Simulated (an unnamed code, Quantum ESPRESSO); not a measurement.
# Bilayer T-MoS2: surface electronic structure, part 5 of 6

Aim: the bands that angle-resolved photoemission would see on bilayer T-MoS2, and the vacuum level.

The unnamed code and Quantum ESPRESSO 7.5; DFT, LDA, plane-wave PAW, default files, scalar-relativistic (the session's first sound run).

So far, work function, upper face (eV): 5.33 in steps 3, 4 and 6.

**7. Projected DOS and spectra**

Level of this step: DFT, LDA, plane waves, ultrasoft GBRV pseudopotentials, scalar-relativistic (Quantum ESPRESSO).

projwfc.x splits the states by atom and shell, which the spectra need, since each shell has its own cross section.

projwfc.in reads:

```
&projwfc
  prefix = 'pes'
  outdir = './tmp'
  filpdos = 'pes'
  ngauss = 0
  degauss = 0.00882
  DeltaE = 0.05
  Emin = -26.41
  Emax = 15.59
/
```

Launch:

```bash
$ OMP_NUM_THREADS=1 mpirun -n 8 projwfc.x -in projwfc.in > projwfc.out
```

The log of the run:

```text
[banner, memory and clock lines left out]
Program PROJWFC v.7.5 starts

          URL

     ./tmp/pes.save/

     IMPORTANT: XC functional enforced from input :
     Exchange-correlation= PZ
                           (   1   1   0   0   0   0   0)
     Any further DFT definition will be discarded
     Please, verify this is what you really want

     negative rho (up, down):  2.794E-03 0.000E+00

     Gaussian broadening (read from input): ngauss,degauss=   0    0.008820

     Calling projwave ....
     one sub-group per band group will be used

     linear algebra parallelized on   4 procs

  Problem Sizes
  natomwfc =           42
  nx       =           21
  nbnd     =           34
  nkstot   =           19
  npwx     =          746
  nkb      =          108

     Atomic states used for projection
     (read from pseudopotential files):

     state #   1: atom   1 (S  ), wfc  1 (l=0 m= 1)
     state #   2: atom   1 (S  ), wfc  2 (l=1 m= 1)
     state #   3: atom   1 (S  ), wfc  2 (l=1 m= 2)
     state #   4: atom   1 (S  ), wfc  2 (l=1 m= 3)
     state #   5: atom   2 (Mo ), wfc  1 (l=0 m= 1)
     state #   6: atom   2 (Mo ), wfc  2 (l=1 m= 1)
     state #   7: atom   2 (Mo ), wfc  2 (l=1 m= 2)
     state #   8: atom   2 (Mo ), wfc  2 (l=1 m= 3)
     state #   9: atom   2 (Mo ), wfc  3 (l=2 m= 1)
     state #  10: atom   2 (Mo ), wfc  3 (l=2 m= 2)
     state #  11: atom   2 (Mo ), wfc  3 (l=2 m= 3)
     state #  12: atom   2 (Mo ), wfc  3 (l=2 m= 4)
     state #  13: atom   2 (Mo ), wfc  3 (l=2 m= 5)
     state #  14: atom   2 (Mo ), wfc  4 (l=0 m= 1)
     state #  15: atom   2 (Mo ), wfc  5 (l=1 m= 1)
     state #  16: atom   2 (Mo ), wfc  5 (l=1 m= 2)
     state #  17: atom   2 (Mo ), wfc  5 (l=1 m= 3)
     state #  18: atom   3 (S  ), wfc  1 (l=0 m= 1)
     state #  19: atom   3 (S  ), wfc  2 (l=1 m= 1)
     state #  20: atom   3 (S  ), wfc  2 (l=1 m= 2)
     state #  21: atom   3 (S  ), wfc  2 (l=1 m= 3)
     state #  22: atom   4 (S  ), wfc  1 (l=0 m= 1)
     state #  23: atom   4 (S  ), wfc  2 (l=1 m= 1)
     state #  24: atom   4 (S  ), wfc  2 (l=1 m= 2)
     state #  25: atom   4 (S  ), wfc  2 (l=1 m= 3)
     state #  26: atom   5 (Mo ), wfc  1 (l=0 m= 1)
     state #  27: atom   5 (Mo ), wfc  2 (l=1 m= 1)
     state #  28: atom   5 (Mo ), wfc  2 (l=1 m= 2)
     state #  29: atom   5 (Mo ), wfc  2 (l=1 m= 3)
     state #  30: atom   5 (Mo ), wfc  3 (l=2 m= 1)
     state #  31: atom   5 (Mo ), wfc  3 (l=2 m= 2)
     state #  32: atom   5 (Mo ), wfc  3 (l=2 m= 3)
     state #  33: atom   5 (Mo ), wfc  3 (l=2 m= 4)
     state #  34: atom   5 (Mo ), wfc  3 (l=2 m= 5)
     state #  35: atom   5 (Mo ), wfc  4 (l=0 m= 1)
     state #  36: atom   5 (Mo ), wfc  5 (l=1 m= 1)
     state #  37: atom   5 (Mo ), wfc  5 (l=1 m= 2)
     state #  38: atom   5 (Mo ), wfc  5 (l=1 m= 3)
     state #  39: atom   6 (S  ), wfc  1 (l=0 m= 1)
     state #  40: atom   6 (S  ), wfc  2 (l=1 m= 1)
     state #  41: atom   6 (S  ), wfc  2 (l=1 m= 2)
     state #  42: atom   6 (S  ), wfc  2 (l=1 m= 3)

 k =   0.0000000000  0.0000000000  0.0000000000
==== e(   1) =   -57.86733 eV ====
     psi = 0.477*[#   5]+0.477*[#  26]+0.010*[#  14]+0.010*[#  35]+0.005*[#   2]
          +0.005*[#  40]+0.005*[#  19]+0.005*[#  23]+0.001*[#   9]+0.001*[#  30]

    |psi|^2 = 1.000
==== e(   2) =   -57.86733 eV ====
     psi = 0.476*[#   5]+0.476*[#  26]+0.009*[#  14]+0.009*[#  35]+0.007*[#  19]
          +0.007*[#  23]+0.006*[#   2]+0.006*[#  40]+0.001*[#   9]+0.001*[#  30]

    |psi|^2 = 1.000
==== e(   3) =   -32.09094 eV ====
     psi = 0.483*[#   6]+0.483*[#  27]+0.007*[#  15]+0.007*[#  36]+0.003*[#   2]
          +0.003*[#  40]+0.003*[#  19]+0.003*[#  23]+0.002*[#   1]+0.002*[#  39]
          +0.002*[#  18]+0.002*[#  22]
    |psi|^2 = 1.000
==== e(   4) =   -32.09067 eV ====
     psi = 0.483*[#   6]+0.483*[#  27]+0.006*[#  15]+0.006*[#  36]+0.003*[#  19]
          +0.003*[#  23]+0.003*[#   2]+0.003*[#  40]+0.002*[#   1]+0.002*[#  18]
          +0.002*[#  22]+0.002*[#  39]
    |psi|^2 = 1.000
==== e(   5) =   -31.80413 eV ====
     psi = 0.241*[#   7]+0.241*[#   8]+0.241*[#  28]+0.241*[#  29]+0.009*[#  16]
          +0.009*[#  17]+0.009*[#  37]+0.009*[#  38]
    |psi|^2 = 1.000
==== e(   6) =   -31.80413 eV ====
     psi = 0.241*[#   7]+0.241*[#   8]+0.241*[#  28]+0.241*[#  29]+0.009*[#  16]
          +0.009*[#  17]+0.009*[#  37]+0.009*[#  38]
    |psi|^2 = 1.000
==== e(   7) =   -31.80413 eV ====
     psi = 0.240*[#   7]+0.240*[#   8]+0.240*[#  28]+0.240*[#  29]+0.009*[#  16]
          +0.009*[#  17]+0.009*[#  37]+0.009*[#  38]
    |psi|^2 = 1.000
==== e(   8) =   -31.80413 eV ====
     psi = 0.240*[#   7]+0.240*[#   8]+0.240*[#  28]+0.240*[#  29]+0.009*[#  16]
          +0.009*[#  17]+0.009*[#  37]+0.009*[#  38]
    |psi|^2 = 1.000
==== e(   9) =   -12.02189 eV ====
     psi = 0.197*[#  18]+0.197*[#  22]+0.187*[#  14]+0.187*[#  35]+0.070*[#   1]
          +0.070*[#  39]+0.032*[#  15]+0.032*[#  36]+0.008*[#   5]+0.008*[#  26]
          +0.003*[#   9]+0.003*[#  30]
    |psi|^2 = 1.000
==== e(  10) =   -11.49545 eV ====
     psi = 0.191*[#  14]+0.191*[#  35]+0.173*[#   1]+0.173*[#  39]+0.097*[#  18]
          +0.097*[#  22]+0.014*[#  15]+0.014*[#  36]+0.011*[#   5]+0.011*[#  26]
          +0.009*[#  19]+0.009*[#  23]+0.003*[#   2]+0.003*[#  40]+0.002*[#   9]
          +0.002*[#  30]
    |psi|^2 = 1.000
==== e(  11) =   -10.75979 eV ====
     psi = 0.213*[#  15]+0.213*[#  36]+0.203*[#   1]+0.203*[#  39]+0.050*[#  18]
          +0.050*[#  22]+0.020*[#  14]+0.020*[#  35]+0.010*[#   6]+0.010*[#  27]
          +0.001*[#  19]+0.001*[#  23]+0.001*[#   2]+0.001*[#   5]+0.001*[#  26]
          +0.001*[#  40]
    |psi|^2 = 0.999
==== e(  12) =   -10.15108 eV ====
     psi = 0.193*[#  18]+0.193*[#  22]+0.188*[#  15]+0.188*[#  36]+0.095*[#   1]
          +0.095*[#  39]+0.012*[#   6]+0.012*[#  27]+0.007*[#  14]+0.007*[#  35]
          +0.005*[#  19]+0.005*[#  23]
    |psi|^2 = 0.999
==== e(  13) =    -3.80420 eV ====
     psi = 0.232*[#  19]+0.232*[#  23]+0.112*[#   9]+0.112*[#  30]+0.080*[#   2]
          +0.080*[#  40]+0.034*[#  14]+0.034*[#  35]+0.022*[#   1]+0.022*[#  39]
          +0.013*[#   5]+0.013*[#  26]+0.004*[#  18]+0.004*[#  22]
    |psi|^2 = 0.993
==== e(  14) =    -2.75212 eV ====
     psi = 0.184*[#   9]+0.184*[#  30]+0.171*[#   2]+0.171*[#  40]+0.047*[#  19]
          +0.047*[#  23]+0.032*[#  18]+0.032*[#  22]+0.031*[#  14]+0.031*[#  35]
          +0.015*[#   1]+0.015*[#  39]+0.011*[#   5]+0.011*[#  26]+0.001*[#  15]
          +0.001*[#  36]
    |psi|^2 = 0.985
==== e(  15) =    -0.48178 eV ====
     psi = 0.239*[#   2]+0.239*[#  40]+0.203*[#  19]+0.203*[#  23]+0.037*[#   9]
[...]
+0.002*[#  14]+0.002*[#  35]+0.001*[#  18]+0.001*[#  22]
[...]
+0.001*[#  22]+0.001*[#  39]
[...]
+0.002*[#  42]
[...]
+0.002*[#  42]
[...]
+0.003*[#  25]
[...]
+0.003*[#  25]
[...]
+0.001*[#  36]
[...]
+0.001*[#  38]
[...]
+0.001*[#  38]
[...]
+0.001*[#  37]+0.001*[#  38]
[...]
+0.001*[#  37]+0.001*[#  38]
[...]
+0.035*[#  34]
[...]
+0.035*[#  34]
[...]
k =   0.0000000000  0.0962250448  0.0000000000
[...]
+0.004*[#  14]+0.004*[#  35]
[...]
+0.004*[#  14]+0.004*[#  35]
[...]
+0.002*[#  18]+0.002*[#  22]
[...]
+0.002*[#  22]+0.002*[#  39]
[...]
+0.008*[#  17]+0.008*[#  37]+0.008*[#  38]
[...]
+0.008*[#  17]+0.008*[#  37]+0.008*[#  38]
[...]
+0.001*[#  26]+0.001*[#  19]+0.001*[#  23]+0.001*[#  40]
[...]
+0.001*[#  17]+0.001*[#  37]+0.001*[#  38]
[...]
+0.006*[#  22]+0.002*[#   6]+0.002*[#  27]
[...]
+0.011*[#   9]+0.011*[#  30]+0.005*[#  15]+0.005*[#  36]
[...]
+0.004*[#  31]+0.004*[#  32]+0.003*[#   6]+0.003*[#  27]
[...]
+0.001*[#  37]+0.001*[#  38]
[...]
+0.004*[#  14]+0.004*[#  35]+0.004*[#  39]
[...]
+0.006*[#  22]+0.003*[#  19]+0.003*[#  23]
[...]
+0.001*[#  36]+0.001*[#   1]+0.001*[#  39]
[...]
+0.001*[#  37]+0.001*[#  38]
[...]
k =   0.0000000000  0.1924500897  0.0000000000
[...]
+0.002*[#  19]+0.002*[#  23]
[...]
+0.002*[#   2]+0.002*[#  40]
[...]
+0.007*[#  17]+0.007*[#  37]+0.007*[#  38]
[...]
+0.007*[#  17]+0.007*[#  37]+0.007*[#  38]
[...]
+0.001*[#   3]+0.001*[#   4]+0.001*[#  41]+0.001*[#  42]
[...]
+0.001*[#  21]+0.001*[#  24]+0.001*[#  25]
[...]
+0.001*[#   7]+0.001*[#   8]+0.001*[#  28]+0.001*[#  29]
[...]
+0.003*[#  38]+0.003*[#  39]+0.002*[#  14]+0.002*[#  35]
[...]
+0.002*[#  37]+0.002*[#  38]+0.001*[#   6]+0.001*[#  27]
[...]
+0.003*[#  38]+0.002*[#   1]+0.002*[#  39]
[...]
+0.004*[#  35]+0.003*[#  15]+0.003*[#  36]
[...]
+0.002*[#  37]+0.002*[#  38]+0.001*[#  15]+0.001*[#  36]
[...]
+0.001*[#  16]+0.001*[#  17]+0.001*[#  37]+0.001*[#  38]
[...]
+0.002*[#  37]+0.002*[#  38]+0.001*[#  14]+0.001*[#  35]
[...]
k =   0.0000000000  0.2886751345  0.0000000000
[...]
+0.006*[#  14]+0.006*[#  35]+0.002*[#  15]+0.002*[#  36]
[...]
+0.002*[#  18]+0.002*[#  22]+0.001*[#  14]+0.001*[#  35]
[...]
k =   0.0000000000  0.3849001794  0.0000000000
[...]
+0.001*[#  19]+0.001*[#  23]+0.001*[#   3]+0.001*[#   4]
[...]
+0.002*[#  16]+0.002*[#  17]+0.002*[#  37]+0.002*[#  38]
[...]
k =   0.0000000000  0.4811252242  0.0000000000
[...]
k =   0.0000000000 -0.5773502690  0.0000000000
[...]
+0.002*[#  24]+0.002*[#  25]
[...]
+0.001*[#  18]+0.001*[#  22]
[...]
+0.001*[#  15]+0.001*[#  36]
[...]
+0.115*[#  21]+0.115*[
[... cut ...]
*[#  37]
[...]
+0.002*[#  16]+0.002*[#  17]+0.002*[#  37]+0.002*[#  38]
[...]
+0.002*[#  16]+0.002*[#  17]+0.002*[#  37]+0.002*[#  38]
[...]
+0.001*[#   3]+0.001*[#   4]
[...]
+0.001*[#   3]+0.001*[#   4]
[...]
+0.002*[#  28]+0.002*[#  29]+0.001*[#   6]+0.001*[#  27]
[...]
+0.003*[#  37]+0.003*[#  38]+0.002*[#   5]+0.002*[#  26]
[...]
+0.004*[#  37]+0.004*[#  38]+0.001*[#   5]+0.001*[#  26]
[...]
+0.002*[#   1]+0.002*[#  39]+0.001*[#   6]+0.001*[#  27]
[...]
+0.001*[#   8]+0.001*[#  28]+0.001*[#  29]
[...]
+0.001*[#  26]+0.002*[#  28]+0.002*[#  29]
[...]
+0.001*[#   5]+0.001*[#  26]
[...]
+0.001*[#   8]+0.001*[#  28]+0.001*[#  29]
[...]
+0.007*[#  37]+0.007*[#  38]+0.003*[#  15]+0.003*[#  36]
[...]
+0.002*[#  14]+0.002*[#  35]
[...]
+0.006*[#  31]+0.006*[#  32]+0.003*[#  18]+0.003*[#  22]
[...]
+0.001*[#  35]
[...]
+0.002*[#  17]+0.002*[#  37]+0.002*[#  38]
[...]
+0.001*[#  17]+0.001*[#  37]+0.001*[#  38]
[...]
+0.003*[#  38]+0.001*[#   1]+0.001*[#  39]
[...]
+0.002*[#  38]+0.001*[#   2]+0.001*[#  40]
[...]
+0.002*[#  22]+0.002*[#  15]+0.002*[#  36]
[...]
+0.001*[#  30]
[...]
+0.001*[#  14]+0.001*[#  35]
[...]
k =   0.1666666667  0.4811252242  0.0000000000
[...]
+0.002*[#  42]
    |psi|^2 = 1.000
==== e(   2) =   -57.80166 eV ====
     psi = 0.472*[#   5]+0.472*[#  26]+0.010*[#  14]+0.010*[#  35]+0.005*[#  16]
[...]
+0.002*[#  42]
    |psi|^2 = 1.000
==== e(   3) =   -32.29774 eV ====
     psi = 0.242*[#   7]+0.242*[#   8]+0.242*[#  28]+0.242*[#  29]+0.003*[#   2]
[...]
+0.001*[#  39]
    |psi|^2 = 1.000
==== e(   4) =   -32.29773 eV ====
     psi = 0.242*[#   7]+0.242*[#   8]+0.242*[#  28]+0.242*[#  29]+0.003*[#   2]
          +0.003*[#  19]+0.003*[#  23]+0.003*[#  40]+0.002*[#  16]+0.002*[#  17]
          +0.002*[#  37]+0.002*[#  38]+0.001*[#   1]+0.001*[#  18]+0.001*[#  22]
          +0.001*[#  39]
    |psi|^2 = 1.000
==== e(   5) =   -32.01074 eV ====
     psi = 0.242*[#   7]+0.242*[#   8]+0.242*[#  28]+0.242*[#  29]+0.004*[#   6]
          +0.004*[#  27]+0.002*[#  16]+0.002*[#  17]+0.002*[#  37]+0.002*[#  38]

    |psi|^2 = 1.000
==== e(   6) =   -32.01074 eV ====
     psi = 0.242*[#   7]+0.242*[#   8]+0.242*[#  28]+0.242*[#  29]+0.004*[#   6]
          +0.004*[#  27]+0.002*[#  16]+0.002*[#  17]+0.002*[#  37]+0.002*[#  38]

    |psi|^2 = 1.000
==== e(   7) =   -31.97223 eV ====
     psi = 0.483*[#   6]+0.483*[#  27]+0.002*[#   3]+0.002*[#   4]+0.002*[#   7]
          +0.002*[#   8]+0.002*[#  20]+0.002*[#  21]+0.002*[#  24]+0.002*[#  25]
          +0.002*[#  15]+0.002*[#  28]+0.002*[#  29]+0.002*[#  36]+0.002*[#  41]
          +0.002*[#  42]
    |psi|^2 = 1.000
==== e(   8) =   -31.97218 eV ====
     psi = 0.483*[#   6]+0.483*[#  27]+0.003*[#  15]+0.003*[#  36]+0.002*[#   3]
          +0.002*[#   4]+0.002*[#   7]+0.002*[#   8]+0.002*[#  41]+0.002*[#  42]
          +0.002*[#  20]+0.002*[#  21]+0.002*[#  24]+0.002*[#  25]+0.002*[#  28]
          +0.002*[#  29]
    |psi|^2 = 1.000
==== e(   9) =    -9.80355 eV ====
     psi = 0.284*[#  18]+0.284*[#  22]+0.073*[#   1]+0.073*[#  39]+0.031*[#  10]
          +0.031*[#  11]+0.031*[#  31]+0.031*[#  32]+0.014*[#  15]+0
```

Hardware: 8 MPI ranks of Arm Neoverse N1, shared host.

Numbers from this step:

| Item | Value |
| --- | --- |
| share of occupied states in no projected shell | 0.0086 of the occupied states in the window |
| DOS at the Fermi level | 1.901 states/eV/cell |

This run's widths, added to any smearing of the DOS itself: Gaussian 0.6 eV, Lorentzian 0.1 eV plus 0.03 an eV of depth. Table of intensity by binding energy, zero at the Fermi level; values in % of the maximum within 13 eV:

```tsv
binding energy (eV)	21.2 eV	100 eV	150 eV	1486.7 eV	9251.7 eV
0	18.3	11.6	13.6	14.0	2.42
2	56.1	60.9	60.3	41.4	9.13
4	94.6	95.4	96.6	75.2	20.2
6	66.6	82.0	78.7	48.8	12.7
8	4.81	6.33	6.10	4.21	1.76
10	0.716	2.31	2.11	2.32	1.96
12	-	19.2	16.7	22.5	22.8
14	-	52.8	46.3	63.6	65.4
16	-	4.22	3.70	5.08	5.59
```

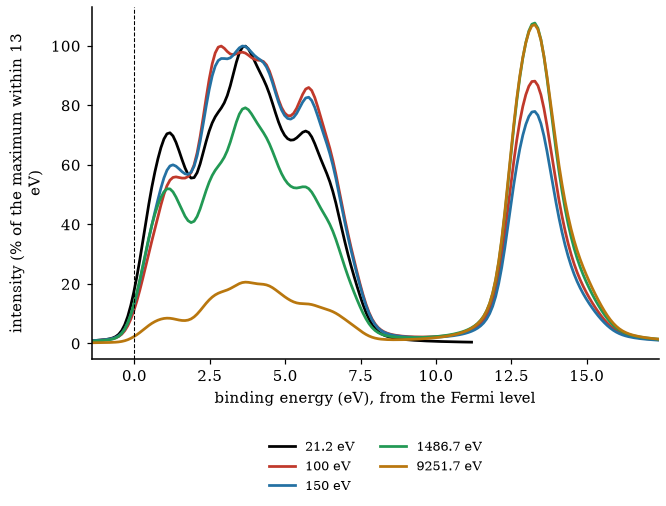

Intensity, plotted against binding energy.

Maxima picked by a test of local sharpness, so broad peaks and shoulders can be missing; peaks within 0.45 eV of a curve's cut are left out. Valence peaks, by row:

```tsv
photon energy (eV)	binding energy (eV)	height (% of the maximum within 13 eV)	main shell	its share (%)
21.2	5.704	71.38	S 3p	50.37
21.2	3.654	100	Mo 4d	60.02
21.2	1.154	70.89	Mo 4d	66.53
100	13.25	88.3	S 3s	96.1
100	5.754	86.06	S 3p	94.52
100	3.554	97.89	S 3p	90.73
100	2.854	100	S 3p	91.8
100	1.354	55.99	S 3p	96.71
150	13.25	78.09	S 3s	91.87
150	5.754	82.84	S 3p	83.86
150	3.604	100	S 3p	76.2
150	1.254	60.05	S 3p	76.89
1487	13.25	107.8	S 3s	88.14
1487	5.604	52.68	Mo 4d	55.21
1487	3.654	79.22	Mo 4d	61.85
1487	1.104	52.08	Mo 4d	74.3
9252	13.25	107.3	S 3s	95.34
9252	3.704	20.61	S 3s	48.48
9252	1.104	8.507	Mo 4d	58.97
```

Spectra as before, but with a recipe of its own (widths, and in some runs the light), which changes peak heights and what is resolved: Gaussian 0.6 eV, Lorentzian 0.1 eV plus 0.03 times the binding energy, linear light, analyser at 0°, emission 0° from the normal, Fermi edge at 300 K; some photon energies differ too.

(Part 5 of 6 ends here.)

[Logs are printed without paths, hosts, clocks, repeated set-up lines and the standing remarks that a program may print on its own settings, such as how far it seeks lower states.]

[Hosts, paths, dates, database ids (printed as entryN), source tags and the programs' standing remarks are cut or masked in the printed files.]

[Maps of the electrostatic potential energy from the unnamed code leave out the sawtooth potential of an applied field or a dipole correction, so their vacuum need not be flat; work functions include it.]
